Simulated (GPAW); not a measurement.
# V2Cd2O7 (C2/m): the V K absorption edge, part 3 of 3

What does one-electron theory with a core hole give for the V K edge of V2Cd2O7 (C2/m)?

GPAW 26.7.0; X-ray absorption from dipole matrix elements to empty bands, plane-wave PAW LDA+U.

So far. Step 4 (Spectrum with FCH, V atom 3): The hole costs E(hole) − E(ground) = 5444.98 eV, and the lowest empty level of the hole cell on the spectrum's mesh lies at 3.21 eV, which puts the zero at 5448.18 eV. The tabulated edge of the element is 5465 eV. The functional and the charged cell's background leave an error in such absolute values: in the free atom LDA prices this hole 14.0 eV below PBE (computed apart), and PBE is itself good to a few eV.

## (6) Spectrum with HCH, V atom 3

The holes are 5.0 Å apart. The data set carries half a charge, which charge=0 leaves uncompensated but for the background. Half a hole is Slater's transition state, a compromise that weakens the attraction. After the field has converged, empty bands are computed with the density fixed and the dipole matrix elements are summed.

Changed against the first core-hole run: core hole from full to half.

xas.py reads:

```python
import numpy as np
from ase import Atoms
from ase.parallel import parprint, paropen
from gpaw import GPAW, PW, FermiDirac, Mixer, MixerDif, setup_paths
from gpaw.test import gen
setup_paths.insert(0, '.')
gen('V', name='hch1s', xcname='LDA', corehole=(1, 0, 0.5), write_xml=True)
from gpaw.mpi import world
world.barrier()

atoms = Atoms('Cd2V2O7',
    cell=[[-1.13413649, 0, 4.87652725],
     [3.53157859, -4.53231285, 0],
     [3.53157859, 4.53231285, 0]],
    scaled_positions=[[0.5, 0.69416659, 0.30583341],
     [0.5, 0.30583341, 0.69416659],
     [0.09180961, 0.77302733, 0.77302733],
     [0.90819039, 0.22697267, 0.22697267],
     [0.2119937, 0.3959921, 0.3959921],
     [0.7880063, 0.6040079, 0.6040079],
     [0, 0, 0],
     [0.28002789, 0.60672567, 0.91790181],
     [0.71997211, 0.08209819, 0.39327433],
     [0.71997211, 0.39327433, 0.08209819],
     [0.28002789, 0.91790181, 0.60672567]],
    magmoms=[0.0, 0.0, 2.0, -2.0, 0.0, 0.0, 0.0, 0.0, 0.0, 0.0, 0.0],
    pbc=True)
atoms.calc = calc = GPAW(legacy_gpaw=True, mode=PW(500, force_complex_dtype=True), xc='LDA', setups={'V': ':d,3.3', 2: 'hch1s:d,3.3'},
    kpts={'size': (3, 3, 3), 'gamma': True}, occupations=FermiDirac(0.02),
    charge=0, mixer=MixerDif(0.05, 8, 50), maxiter=150,
    convergence={'density': 0.0001, 'eigenstates': 1e-6}, txt='scf.txt')
energy = atoms.get_potential_energy() + calc.get_reference_energy()
ef = calc.get_fermi_level()
out = dict(energy=energy, fermi=ef, forces=atoms.get_forces().tolist(), magmoms=atoms.get_magnetic_moments().tolist())
parprint(f'all-electron energy {energy:.4f} eV, Fermi level {ef:.4f} eV')
ev = np.array([[calc.get_eigenvalues(k, s) for k in range(len(calc.get_ibz_k_points()))] for s in range(calc.get_number_of_spins())])
out['homo'], out['lumo'], out['counts'] = ev[ev < ef].max(), ev[ev > ef].min(), sorted(set((ev < ef).sum((0, 2)).tolist()))
out['filled'] = (ev[:, 0] < ef).sum(1).tolist()

from ase.units import Ha
from gpaw.xas import dipole_matrix_elements
nb = int(calc.get_number_of_electrons() / 2) + 106
top, nb = nb, nb + 8 + nb // 12
nscf = calc.fixed_density(kpts={'size': (3, 3, 3), 'gamma': True}, nbands=nb,
    convergence={'bands': top, 'eigenstates': 5e-3}, maxiter=60, txt='nscf.txt')
cell = atoms.cell.array
ops = [cell.T @ U.T @ np.linalg.inv(cell.T) for U in nscf.wfs.kd.symmetry.op_scc]
filled = [46, 46]  # bands filled in the ground state, by spin
E = np.arange(-6, 34, 0.1)
fwhm = np.interp(E, [4, 25], [1.01, 3.5])
Y, X, zero, highest = 0, 0, 1e9, 1e9
for spin in range(nscf.get_number_of_spins()):
    wfs = nscf.wfs
    mine = wfs.bd.get_slice()  # this rank's bands
    A = dipole_matrix_elements(wfs.setups[2])
    eps = np.zeros((wfs.kd.nibzkpts, nb))
    d = np.zeros((3, A.shape[1], wfs.kd.nibzkpts, nb), complex)
    for kpt in wfs.kpt_u:
        if kpt.s == spin and 2 in kpt.P_ani:
            eps[kpt.k, mine] = kpt.eps_n * Ha
            d[:, :, kpt.k, mine] = (kpt.weight * wfs.nspins / 2) ** 0.5 * np.inner(A, kpt.P_ani[2])
    world.sum(eps)
    world.sum(d)
    T = np.einsum('amkn,bmkn->abkn', d, d.conj()).real
    T = sum(np.einsum('ai,ijkn,bj->abkn', R, T, R) for R in ops) / len(ops)
    empty = np.ones_like(eps, bool) & (np.arange(nb) >= filled[spin])
    zero, highest = min(zero, eps[empty].min()), min(highest, eps[:, top - 1].min())
    lines = [(eps, T, empty)] if spin == 0 else lines + [(eps, T, empty)]
for eps, T, empty in lines:
    f = np.einsum('aakn->akn', T).reshape(3, -1)
    x = eps.ravel() - zero
    w = np.interp(x, E, fwhm) / 2.35482
    g = np.exp(-0.5 * ((E[:, None] - x) / w) ** 2) / (w * (2 * np.pi) ** 0.5)
    Y = Y + (f * empty.ravel()) @ g.T
    X = X + (f * ~empty.ravel()) @ g.T
out.update(E=E.round(2).tolist(), xas=Y.tolist(), xes=X.tolist(), zero=zero, valid=highest - zero, nk=len(eps), nb=nb)
for i in range(0, len(E), 10):
    parprint(f'{E[i]:7.2f}', *(f'{v:10.3e}' for v in Y[:, i]))
import json
with paropen('out.json', 'w') as f:
    json.dump(out, f)
```

On the command line:

```console
> OMP_NUM_THREADS=1 mpirun -n 4 gpaw python xas.py
```

Numbers of over 12 decimals in the logs are rounded to 6 here.

Log:

```text
Input parameters:
  convergence: {density: 0.0001,
                eigenstates: 1e-06}
  kpts: {gamma: True,
         size: (3, 3, 3)}
  maxiter: 150
  mixer: {backend: pulay,
          beta: 0.05,
          method: difference,
          nmaxold: 8,
          weight: 50}
  mode: {ecut: 500.0,
         force_complex_dtype: True,
         name: pw}
  occupations: {fixmagmom: False,
                name: fermi-dirac,
[...]
3s:      -2.900069    -2.900421
3p:      -1.943779    -1.944630
3d:      -0.435083    -0.435684
*f:                    0.024265
-------------------------------
all-electron energy -367180.0159 eV, Fermi level 2.5066 eV
  -6.00  3.680e-51  4.964e-51  3.871e-51
  -5.00  3.761e-38  5.681e-38  3.914e-38
  -4.00  1.705e-27  2.896e-27  1.757e-27
  -3.00  3.494e-19  6.666e-19  3.585e-19
[...]
32.00  8.760e-07  7.948e-07  1.038e-06
  33.00  8.489e-07  9.110e-07  1.051e-06
[key lines of the parts left out:]
Converged after 23 iterations.
Dipole moment: (0.041487, 0.000000, 0.034285) |e|*Ang
Free energy:    -85.568713
Fermi level: 2.50658
```

Run time: 80 s. Hardware: 4 MPI ranks of Intel Xeon Platinum 8488C (Sapphire Rapids), shared host; peak memory 0.39 GiB.

```tsv
E (eV)	first run	this run
-2.0	0.00	0.00
-1.0	0.00	0.00
0.0	0.17	0.23
1.0	1.74	1.48
2.0	1.89	2.02
3.0	0.48	1.33
4.0	0.78	0.47
5.0	0.20	0.12
6.0	0.08	0.11
7.0	0.12	0.18
8.0	0.21	0.20
9.0	0.23	0.23
10.0	0.30	0.36
11.0	0.55	0.66
12.0	1.00	1.03
13.0	1.37	1.33
14.0	1.65	1.62
15.0	1.81	1.59
16.0	1.63	1.37
17.0	1.45	1.38
18.0	1.54	1.60
19.0	1.78	1.82
20.0	1.98	1.96
21.0	2.08	2.01
22.0	2.09	1.98
23.0	2.03	1.92
24.0	1.96	1.88
25.0	1.93	1.88
26.0	1.94	1.89
27.0	1.95	1.92
28.0	1.97	1.95
29.0	1.98	1.93
30.0	1.95	1.86
31.0	1.86	1.77
32.0	1.79	1.74
```

The scaled spectrum changes by 13 % r.m.s. The highest intensity below 24 eV goes from 1.5 eV (3.02) to 1.6 eV (2.38).

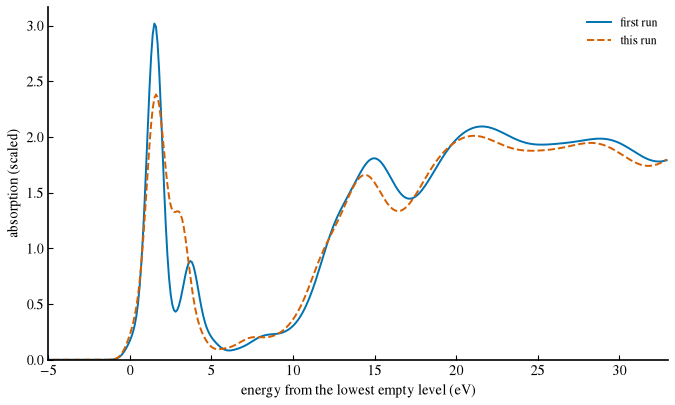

The effect of the change (core hole from full to half).

## (7) Outcome

| Property | Result |
| --- | --- |
| absorber and edge | V K, atom 3 of the ground-state input (counted from 1) |
| surroundings | 3 O at 1.71 Å and 1 O at 1.76 Å (tetrahedral, site symmetry m) |
| highest intensity below 24 eV | 1.5 eV above the zero, height 3.02 |
| photon energy of the zero (spin-polarised hole, raw) | 5448.2 eV (LDA puts this hole about 14 eV below PBE, itself good to a few eV) |

**Reading.** The V K edge of atom 3, with 3 O at 1.71 Å and 1 O at 1.76 Å (tetrahedral, site symmetry m), has its highest intensity of the first 24 eV at 1.5 eV above the zero, near 5450 eV in photon energy (LDA puts this hole about 14 eV below PBE, itself good to a few eV), 3.0 times the mean level of the first 20 eV (Gaussian full width 1.01 eV up to 4 eV, rising linearly to 3.5 eV at 25 eV). Changing the core hole to XCH alters the shape by 40 % r.m.s., so the choice matters here. Changing the core hole from full to half alters the shape by 13 % r.m.s., a modest effect on the whole. At the V K edge of atom 3 polarisation matters most near 1.7 eV, where the curves differ by 2.8 on this scale. The hole lies in one spin channel, while the script sums the empty states of both and takes the lower zero; where the two channels are split, this blurs and shifts the curve. Quadrupole 1s→3d transitions, which feed the pre-edge, are not in the dipole spectrum. The starting moments shrank to 0.00 μB or less, so this is hardly a magnetic state. The holes are only 5.0 Å apart, so the shape is probably not converged with cell size; no larger cell was run here. The mesh is coarse (0.43 Å⁻¹ between points), so small maxima may be mesh ripples. Lifetime broadening is put in by hand, and intensities beyond about 20 eV depend on it and on the partial waves. The structure is a computed Materials Project entry and may be a hypothetical form.

[Banner, clock and machine lines of the logs are left out without a mark of their own.]

[Logs are printed without paths, hosts, clocks, repeated set-up lines and the standing remarks that a program may print on its own settings, such as how far it seeks lower states.]

[Hosts, paths, dates, database ids (printed as entryN), source tags and the programs' standing remarks are cut or masked in the printed files.]

[Lists of maxima count a maximum above −3 eV only where it reaches 4 % of the highest in the window and stands out from its surroundings by 2 % of it (1.5 % where it reaches 55 %); shoulders and weaker maxima are passed over, and of the rest the first, up to two pre-edge ones and the few strongest are named.]
